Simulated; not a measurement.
## C (Fd-3m, 2 atoms in the cell): mode 4 T2g against volume, fitted and tested on a withheld row

System: C (Fd-3m, 2 atoms in the cell), 2 C in the cell. From the study “Phonons of C (Fd-3m, 2 atoms in the cell) against volume”.

Method: DFT PBE, scalar-relativistic, plane waves, PAW; PAW set soft_1. Settings shared by all rows: cutoff 420 eV, 12×12×12 k-mesh. These are harmonic frequencies at zero temperature: anharmonic shifts, linewidths and thermal expansion are left out. Only the zone centre was solved, so an instability at another wavevector cannot show here.

Each mode is tracked from rest by its pattern, and modes that stay within 0.3 cm⁻¹ of each other stand once; shape and atoms are relaxed in each cell where symmetry leaves them free.

The table, with one value held back:

```
volume (Å³/atom)  mode 4 T2g (cm⁻¹)
          5.1257             1431.4
          5.2396             1400.6
          5.3535                  ?
          5.4674             1342.7
          5.5813             1315.3
          5.6382             1302.1
          5.6952             1289.1
          5.8091             1263.8
           5.923             1239.5
          6.0369             1216.0
```

What mode 4 T2g should the row at volume = 5.3535 Å³/atom hold? Fit a suitable law to the other rows.

**Law.** A mode obeys ln ω = const − γ ln V where its Grüneisen parameter γ is constant; over this range γ drifts, so a cubic in u = ln(V/5.6382) is fitted. In symbols, ln ω = c0 + c1 u + c2 u² + c3 u³, with mode 4 T2g in cm⁻¹.

**Fit.** Least squares on 9 rows gives c0 = 7.17173, c1 = -0.99792, c2 = -0.045003 and c3 = -0.0055249.

| volume (Å³/atom) | ln ω | computed | fit | computed − fit |
| --- | --- | --- | --- | --- |
| 5.1257 | 7.2664 | 1431.4 | 1431.42 | -0.02 |
| 5.2396 | 7.2447 | 1400.6 | 1400.60 | 0.00 |
| 5.4674 | 7.2024 | 1342.7 | 1342.63 | 0.07 |
| 5.5813 | 7.1818 | 1315.3 | 1315.34 | -0.04 |
| 5.6382 | 7.1717 | 1302.1 | 1302.10 | 0.00 |
| 5.6952 | 7.1617 | 1289.1 | 1289.08 | 0.02 |
| 5.8091 | 7.1419 | 1263.8 | 1263.82 | -0.02 |
| 5.923 | 7.1225 | 1239.5 | 1239.48 | 0.02 |
| 6.0369 | 7.1033 | 1216.0 | 1216.02 | -0.02 |

At u = 0 the slope gives γ = −c1 = 0.998, and γ changes by −2 c2 = 0.09 per unit of ln V.

**Prediction.** At volume = 5.3535 Å³/atom, the fit gives ln ω = 7.2233, so the law predicts 1371.03 cm⁻¹. The computed value is 1371.1 cm⁻¹, within one unit of its last digit of the prediction. The row lies between fitted rows, so this is an interpolation.

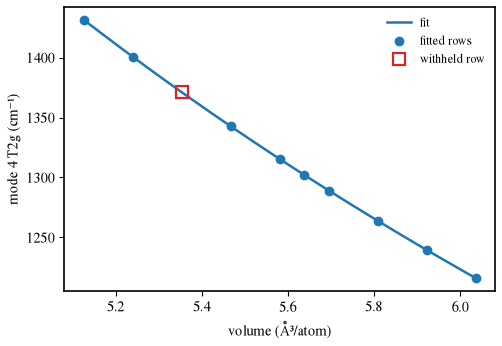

The rows, the fitted law and the withheld row.

Measured cost of this study's runs, whether or not they are used above (PBE, C, 2 atoms, k-mesh 12×12×12, cutoff 420 eV), all on 4 threads of AMD EPYC 7B13 (Zen 3), shared host:

| run | runs | wall time |
| --- | --- | --- |
| cell relaxation | 2 | 0.73 to 0.88 s each |
| DFPT phonons and Raman tensors | 1 | 17 s |
| SCF | 9 | 0.24 to 0.28 s each |
| DFPT phonons | 9 | 5 to 5.5 s each |

[Logs are printed without paths, hosts, clocks, repeated set-up lines and the standing remarks that a program may print on its own settings, such as how far it seeks lower states.]

[Hosts, paths, dates, database ids (printed as entryN), source tags and the programs' standing remarks are cut or masked in the printed files.]
